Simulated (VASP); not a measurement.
# YbP: density of states

YbP (space group Fm3̄m, No. 225); a = 5.658 Å. A rev-vdW-DF2+U calculation with U = 7 eV on Yb f in VASP (12 × 12 × 12 k-points). The cell was relaxed with rev-vdW-DF2+U. Zero is the Fermi level.

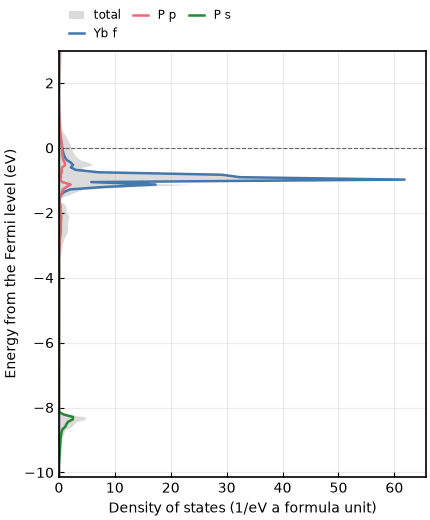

The density of states at the Fermi level is 2.2 per eV and formula unit. That is little beside the 8.8 that the 2 eV below average. The filled states reach without a break from zero down to about −3.3 eV and hold 19 electrons a formula unit; taken together they are mostly Yb f (about 70 %). The next group, from −9.6 to −8.2 eV, holds 2 electrons: mainly P s (about 50 %). The run's other 8 electrons a formula unit lie deeper. The run allowed for magnetic moments and ended with none. Shares are parts of the total, and like the curves by orbital they count only what lies inside spheres round the atoms.

The run (VASP, SCF and DOS, rev-vdW-DF2+U, spin-polarised, YbP, 2 atoms, k-mesh 12×12×12, cutoff 450 eV) took 1.7 min on 4 MPI ranks of Intel Xeon Platinum 8259CL at 2.50GHz (Skylake/Cascade Lake), shared host.
